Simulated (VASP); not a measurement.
# TaSi₂: density of states by element and shell

TaSi₂, hexagonal, space group P6₂22 (No. 180), with a = 4.911 Å and c = 6.695 Å. Computed with vdW-DF2 in VASP (8 × 8 × 5 k-points). The curves are smoothed (Gaussian, σ = 0.1 eV). Projections count the spheres around the atoms, so they don't add up to the total; percentages are shares of the projected part. Zero is the Fermi level. Bands go on below the plot.

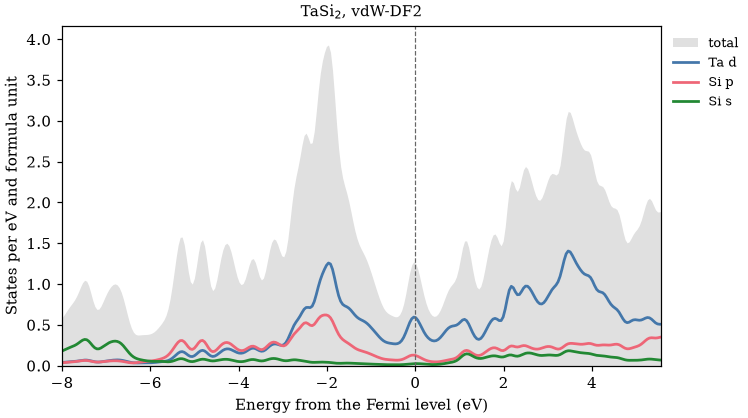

At the Fermi level lie 1.3 states per eV and formula unit, mostly Ta d (80 %) with Si p (17 %). The Fermi level lies at a peak of the curve, which within 1.5 eV falls to 0.60 below and 0.60 above. The tallest filled peak in the plot stands near −2.0 eV and is mainly Ta d (65 %) with Si p (33 %).

The run has no spin–orbit coupling, which matters for Ta.

The run (VASP, SCF and DOS, vdW-DF2, TaSi2, 9 atoms, k-mesh 8×8×5, cutoff 400 eV) took 2.5 min on 4 MPI ranks of Intel Xeon Platinum 8488C (Sapphire Rapids), shared host.
